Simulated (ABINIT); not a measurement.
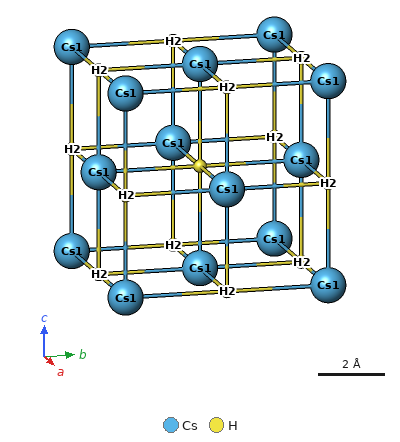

*The structure (ball-and-stick view of the cell 4 times as large as that of the calculation, set on its symmetry axes, seen slightly off an axis; atoms are numbered from 1 in the order of the input). An atom can appear more than once, as a periodic image.*

Near neighbours in the periodic cell (some may lie outside the picture): Cs has 6 H at 3.19 Å; H has 6 Cs at 3.19 Å.

# Run report: CsH, G0W0 calculation (part 1 of 3)

System: CsH (2 atoms in the cell).
Method: Kohn-Sham DFT of a periodic cell, LDA, PseudoDojo NC SR LDA v0.4.1 standard, G0W0, no spin polarisation (ABINIT 10.8.3).

The structure derives from an entry of the Crystallography Open Database.

Output:
```
.Version 10.8.3 of ABINIT
 DATASET    1 : space group Fm -3 m (#225); Bravais cF (face-center cubic)
================================================================================
 Values of the parameters that define the memory need for DATASET  1.
     intxc =       0    ionmov =       0      iscf =       7    lmnmax =       8
     lnmax =       8     mgfft =      48  mpssoang =       4    mqgrid =    3001
     natom =       2  nloc_mem =       1    nspden =       1   nspinor =       1
    nsppol =       1      nsym =      48    n1xccc =    2501    ntypat =       2
    occopt =       1   xclevel =       1
       mpw =        4723          nfft =      110592          nkpt =           8
================================================================================
================================================================================

 DATASET    2 : space group Fm -3 m (#225); Bravais cF (face-center cubic)
================================================================================
 Values of the parameters that define the memory need for DATASET  2.
     intxc =       0    ionmov =       0      iscf =      -2    lmnmax =       8
     lnmax =       8     mgfft =      48  mpssoang =       4    mqgrid =    3001
     natom =       2  nloc_mem =       1    nspden =       1   nspinor =       1
    nsppol =       1      nsym =      48    n1xccc =    2501    ntypat =       2
    occopt =       1   xclevel =       1
       mpw =        4723          nfft =      110592          nkpt =           8
================================================================================
================================================================================

 DATASET    3 : space group Fm -3 m (#225); Bravais cF (face-center cubic)
================================================================================
 Values of the parameters that define the memory need for DATASET  3.
     intxc =       0    ionmov =       0      iscf =       7    lmnmax =       8
     lnmax =       8     mgfft =      36  mpssoang =       4    mqgrid =    3001
     natom =       2  nloc_mem =       1    nspden =       1   nspinor =       1
    nsppol =       1      nsym =      48    n1xccc =    2501    ntypat =       2
    occopt =       1   xclevel =       1
       mpw =        2180          nfft =       46656          nkpt =           8
================================================================================
================================================================================

 DATASET    4 : space group Fm -3 m (#225); Bravais cF (face-center cubic)
================================================================================
 Values of the parameters that define the memory need for DATASET  4.
     intxc =       0    ionmov =       0      iscf =       7    lmnmax =       8
     lnmax =       8     mgfft =      48  mpssoang =       4    mqgrid =    3001
     natom =       2  nloc_mem =       1    nspden =       1   nspinor =       1
    nsppol =       1      nsym =      48    n1xccc =    2501    ntypat =       2
    occopt =       1   xclevel =       1
       mpw =        4723          nfft =      110592          nkpt =           8
================================================================================
================================================================================

--------------------------------------------------------------------------------
------------- Echo of variables that govern the present computation ------------
--------------------------------------------------------------------------------
 -outvars: echo values of preprocessed input variables --------
            acell      8.5198544910E+00  8.5198544910E+00  8.5198544910E+00 Bohr
              amu      1.32905430E+02  1.00794000E+00
           diemac      6.00000000E+00
             ecut1     3.70000000E+01 Hartree
             ecut2     3.70000000E+01 Hartree
             ecut3     2.20000000E+01 Hartree
             ecut4     3.70000000E+01 Hartree
          ecuteps1     0.00000000E+00 Hartree
          ecuteps2     0.00000000E+00 Hartree
          ecuteps3     6.00000000E+00 Hartree
          ecuteps4     6.00000000E+00 Hartree
         ecutsigx1     0.00000000E+00 Hartree
         ecutsigx2     0.00000000E+00 Hartree
         ecutsigx3     0.00000000E+00 Hartree
         ecutsigx4     3.70000000E+01 Hartree
          ecutwfn1     0.00000000E+00 Hartree
          ecutwfn2     0.00000000E+00 Hartree
          ecutwfn3     2.20000000E+01 Hartree
          ecutwfn4     3.70000000E+01 Hartree
           getden1          0
           getden2          1
           getden3          0
           getden4          1
           getscr1          0
           getscr2          0
           getscr3          0
           getscr4          3
           getwfk1          0
           getwfk2          0
           getwfk3          2
           getwfk4          2
             iscf1          7
             iscf2         -2
             iscf3          7
             iscf4          7
              ixc           7
           jdtset        1    2    3    4
         kptrlatt        4    0    0      0    4    0      0    0    4
          kptrlen      3.40794180E+01
            natom           2
            nband1          5
            nband2        100
            nband3         92
            nband4         92
           nbdbuf1          0
           nbdbuf2          8
           nbdbuf3          0
           nbdbuf4          0
           ndtset           4
          nfreqim1         -1
          nfreqim2         -1
          nfreqim3          0
          nfreqim4         -1
            ngfft1         48      48      48
            ngfft2         48      48      48
            ngfft3         36      36      36
            ngfft4         48      48      48
             nkpt           8
           npweps1          0
           npweps2          0
           npweps3        331
           npweps4        331
          npwsigx1          0
          npwsigx2          0
          npwsigx3          0
          npwsigx4       4693
            nstep1         80
            nstep2        120
            nstep3         80
            nstep4         80
             nsym          48
           ntypat           2
        optdriver1          0
        optdriver2          0
        optdriver3          3
        optdriver4          4
          ppmodel1          1
          ppmodel2          1
          ppmodel3          4
          ppmodel4          4
           prtden1          1
           prtden2          0
           prtden3          1
           prtden4          1
        prtebands           0
           prteig           0
            prtwf1          0
            prtwf2          1
            prtwf3          1
            prtwf4          1
            rprim      0.0000000000E+00  7.0710678120E-01  7.0710678120E-01
                       7.0710678120E-01  0.0000000000E+00  7.0710678120E-01
                       7.0710678120E-01  7.0710678120E-01  0.0000000000E+00
          spgroup         225
           tolvrs1     1.00000000E-12
           tolvrs2     0.00000000E+00
           tolvrs3     0.00000000E+00
           tolvrs4     0.00000000E+00
           tolwfr1     0.00000000E+00
           tolwfr2     1.00000000E-12
           tolwfr3     0.00000000E+00
           tolwfr4     0.00000000E+00
            typat      1  2
           xangst      0.0000000000E+00  0.0000000000E+00  0.0000000000E+00
                       3.1879999979E+00  3.1879999979E+00  3.1879999979E+00
            xcart      0.0000000000E+00  0.0000000000E+00  0.0000000000E+00
                       6.0244468854E+00  6.0244468854E+00  6.0244468854E+00
             xred      0.0000000000E+00  0.0000000000E+00  0.0000000000E+00
                       5.0000000000E-01  5.0000000000E-01  5.0000000000E-01
            znucl       55.00000    1.00000

================================================================================

 chkinp: Checking input parameters for consistency, jdtset=   1.

 chkinp: Checking input parameters for consistency, jdtset=   2.

 chkinp: Checking input parameters for consistency, jdtset=   3.

 chkinp: Checking input parameters for consistency, jdtset=   4.

================================================================================
== DATASET  1 ==================================================================

--- !DatasetInfo
iteration_state: {dtset: 1, }
dimensions: {natom: 2, nkpt: 8, mband: 5, nsppol: 1, nspinor: 1, nspden: 1, mpw: 4723, }
cutoff_energies: {ecut:  37.0, pawecutdg:  -1.0, }
electrons: {nelect:   1.00000000E+01, charge:   0.00000000E+00, occopt:   1.00000000E+00, tsmear:   1.00000000E-02, }
meta: {optdriver: 0, ionmov: 0, optcell: 0, iscf: 7, paral_kgb: 0, }
...

 Exchange-correlation functional for the present dataset will be:
  LDA: Perdew-Wang 92 LSD fit to Ceperley-Alder data - ixc=7
  J.P.Perdew and Y.Wang, PRB 45, 13244 (1992)

 Real(R)+Recip(G) space primitive vectors, cartesian coordinates (Bohr,Bohr^-1):
 R(1)=  0.0000000  6.0244469  6.0244469  G(1)= -0.0829952  0.0829952  0.0829952
 R(2)=  6.0244469  0.0000000  6.0244469  G(2)=  0.0829952 -0.0829952  0.0829952
 R(3)=  6.0244469  6.0244469  0.0000000  G(3)=  0.0829952  0.0829952 -0.0829952
 Unit cell volume ucvol=  4.3730207E+02 bohr^3
 Angles (23,13,12)=  6.00000000E+01  6.00000000E+01  6.00000000E+01 degrees

 getcut: wavevector=  0.0000  0.0000  0.0000  ngfft=  48  48  48
         ecut(hartree)=     37.000   => boxcut(ratio)=   2.05752

--- Pseudopotential description ------------------------------------------------
- pspini: atom type   1  psp file is ./Cs.upf
  55.00000   9.00000  201201                  znucl, zion, pspdat
12 -1012 3 -1 2328                            pspcod,pspxc,lmax,lloc,mmax
     nproj     2     2     2     2

- pspini: atom type   2  psp file is ./H.upf
   1.00000   1.00000  180309                  znucl, zion, pspdat
12 -1012 1 -1 1180                            pspcod,pspxc,lmax,lloc,mmax
     nproj     2     1     0     0

   2.20416525E+02                                ecore*ucvol(ha*bohr**3)
--------------------------------------------------------------------------------

================================================================================

--- !BeginCycle
iteration_state: {dtset: 1, }
solver: {iscf: 7, nstep: 80, nline: 4, wfoptalg: 0, }
tolerances: {tolvrs: 1.00E-12, }
...

     iter   Etot(hartree)      deltaE(h)  residm     vres2
 ETOT  1  -24.001546827785    -2.400E+01 7.381E-03 2.559E+02
 ETOT  2  -24.025745652135    -2.420E-02 8.619E-06 7.621E+00
 ETOT  3  -24.026908179705    -1.163E-03 1.208E-05 2.905E-01
 ETOT  4  -24.026926548318    -1.837E-05 6.020E-07 3.590E-04
 ETOT  5  -24.026926617408    -6.909E-08 2.322E-08 6.285E-05
 ETOT  6  -24.026926623535    -6.128E-09 3.974E-10 3.599E-07
 ETOT  7  -24.026926623646    -1.110E-10 1.700E-11 1.922E-08
 ETOT  8  -24.026926623653    -6.978E-12 2.762E-12 5.703E-09
 ETOT  9  -24.026926623654    -4.405E-13 1.228E-13 1.827E-11
 ETOT 10  -24.026926623654     3.091E-13 2.175E-14 9.785E-12
 ETOT 11  -24.026926623653     2.522E-13 9.203E-16 4.105E-13

 At SCF step   11       vres2   =  4.10E-13 < tolvrs=  1.00E-12 =>converged.

 Cartesian components of stress tensor (hartree/bohr^3)
  sigma(1 1)=  4.26408321E-05  sigma(3 2)=  0.00000000E+00
  sigma(2 2)=  4.26408321E-05  sigma(3 1)=  0.00000000E+00
  sigma(3 3)=  4.26408321E-05  sigma(2 1)=  0.00000000E+00

--- !ResultsGS
iteration_state: {dtset: 1, }
comment   : Summary of ground state results
lattice_vectors:
- [  0.0000000,   6.0244469,   6.0244469, ]
- [  6.0244469,   0.0000000,   6.0244469, ]
- [  6.0244469,   6.0244469,   0.0000000, ]
lattice_lengths: [   8.51985,    8.51985,    8.51985, ]
lattice_angles: [ 60.000,  60.000,  60.000, ] # degrees, (23, 13, 12)
lattice_volume:   4.3730207E+02
convergence: {deltae:  2.522E-13, res2:  4.105E-13, residm:  9.203E-16, diffor: null, }
etotal    :  -2.40269266E+01
entropy   :   0.00000000E+00
fermie    :   6.43727582E-02
cartesian_stress_tensor: # hartree/bohr^3
- [  4.26408321E-05,   0.00000000E+00,   0.00000000E+00, ]
- [  0.00000000E+00,   4.26408321E-05,   0.00000000E+00, ]
- [  0.00000000E+00,   0.00000000E+00,   4.26408321E-05, ]
pressure_GPa:  -1.2545E+00
xred      :
- [  0.0000E+00,   0.0000E+00,   0.0000E+00, Cs]
- [  5.0000E-01,   5.0000E-01,   5.0000E-01,  H]
cartesian_forces: # hartree/bohr
- [ -0.00000000E+00,  -0.00000000E+00,  -0.00000000E+00, ]
- [ -0.00000000E+00,  -0.00000000E+00,  -0.00000000E+00, ]
force_length_stats: {min:   0.00000000E+00, max:   0.00000000E+00, mean:   0.00000000E+00, }
...

 Integrated electronic density in atomic spheres:
 ------------------------------------------------
 Atom  Sphere_radius  Integrated_density
    1        2.00000          4.45085276
    2        2.00000          1.08320104
================================================================================

 ----iterations are completed or convergence reached----

 Mean square residual over all n,k,spin=   83.406E-18; max=  92.035E-17
 reduced coordinates (array xred) for    2 atoms
       0.000000000000      0.000000000000      0.000000000000
       0.500000000000      0.500000000000      0.500000000000
 rms dE/dt=  0.0000E+00; max dE/dt=  0.0000E+00; dE/dt below (all hartree)
    1       0.000000000000      0.000000000000      0.000000000000
    2       0.000000000000      0.000000000000      0.000000000000

 cartesian coordinates (angstrom) at end:
    1      0.00000000000000     0.00000000000000     0.00000000000000
    2      3.18799999789883     3.18799999789883     3.18799999789883

 cartesian forces (hartree/bohr) at end:
    1     -0.00000000000000    -0.00000000000000    -0.00000000000000
    2     -0.00000000000000    -0.00000000000000    -0.00000000000000
 frms,max,avg= 0.0000000E+00 0.0000000E+00   0.000E+00  0.000E+00  0.000E+00 h/b

 cartesian forces (eV/Angstrom) at end:
    1     -0.00000000000000    -0.00000000000000    -0.00000000000000
    2     -0.00000000000000    -0.00000000000000    -0.00000000000000
 frms,max,avg= 0.0000000E+00 0.0000000E+00   0.000E+00  0.000E+00  0.000E+00 e/A
 length scales=  8.519854491000  8.519854491000  8.519854491000 bohr
              =  4.508512833788  4.508512833788  4.508512833788 angstroms
 Fermi (or HOMO) energy (hartree) =   0.06437   Average Vxc (hartree)=  -0.28346
 Eigenvalues (hartree) for nkpt=   8  k points:
 kpt#   1, nband=  5, wtk=  0.01563, kpt=  0.0000  0.0000  0.0000 (reduced coord)
  -0.72639   -0.22576   -0.22576   -0.22576   -0.00407
 prteigrs : prtvol=0 or 1, do not print more k-points.

--- !EnergyTerms
iteration_state     : {dtset: 1, }
comment             : Components of total free energy in Hartree
kinetic             :  5.64954421874423E+00
hartree             :  3.20078299201480E+00
xc                  : -7.18844016905144E+00
Ewald energy        : -1.64153610085645E+01
psp_core            :  5.04037229555116E-01
local_psp           : -1.30827878824097E+01
non_local_psp       :  3.30529799605822E+00
total_energy        : -2.40269266236533E+01
total_energy_eV     : -6.53805980660074E+02
band_energy         : -2.80207124831735E+00
...

 Cartesian components of stress tensor (hartree/bohr^3)
  sigma(1 1)=  4.26408321E-05  sigma(3 2)=  0.00000000E+00
  sigma(2 2)=  4.26408321E-05  sigma(3 1)=  0.00000000E+00
  sigma(3 3)=  4.26408321E-05  sigma(2 1)=  0.00000000E+00

-Cartesian components of stress tensor (GPa)         [Pressure= -1.2545E+00 GPa]
- sigma(1 1)=  1.25453659E+00  sigma(3 2)=  0.00000000E+00
- sigma(2 2)=  1.25453659E+00  sigma(3 1)=  0.00000000E+00
- sigma(3 3)=  1.25453659E+00  sigma(2 1)=  0.00000000E+00

================================================================================
== DATASET  2 ==================================================================

--- !DatasetInfo
iteration_state: {dtset: 2, }
dimensions: {natom: 2, nkpt: 8, mband: 100, nsppol: 1, nspinor: 1, nspden: 1, mpw: 4723, }
cutoff_energies: {ecut:  37.0, pawecutdg:  -1.0, }
electrons: {nelect:   1.00000000E+01, charge:   0.00000000E+00, occopt:   1.00000000E+00, tsmear:   1.00000000E-02, }
meta: {optdriver: 0, ionmov: 0, optcell: 0, iscf: -2, paral_kgb: 0, }
...

 mkfilename : getden/=0, take file _DEN from output of DATASET   1.

 Exchange-correlation functional for the present dataset will be:
  LDA: Perdew-Wang 92 LSD fit to Ceperley-Alder data - ixc=7
  J.P.Perdew and Y.Wang, PRB 45, 13244 (1992)

 Real(R)+Recip(G) space primitive vectors, cartesian coordinates (Bohr,Bohr^-1):
 R(1)=  0.0000000  6.0244469  6.0244469  G(1)= -0.0829952  0.0829952  0.0829952
 R(2)=  6.0244469  0.0000000  6.0244469  G(2)=  0.0829952 -0.0829952  0.0829952
 R(3)=  6.0244469  6.0244469  0.0000000  G(3)=  0.0829952  0.0829952 -0.0829952
 Unit cell volume ucvol=  4.3730207E+02 bohr^3
 Angles (23,13,12)=  6.00000000E+01  6.00000000E+01  6.00000000E+01 degrees

 getcut: wavevector=  0.0000  0.0000  0.0000  ngfft=  48  48  48
         ecut(hartree)=     37.000   => boxcut(ratio)=   2.05752
--------------------------------------------------------------------------------
```

Timing: the ABINIT run behind this (2 atoms in its input) took 3 min (wall time) on one thread of Arm Neoverse V1. Launch command: `abinit run.abi > log 2>&1`. The host was shared, so the time is rough.
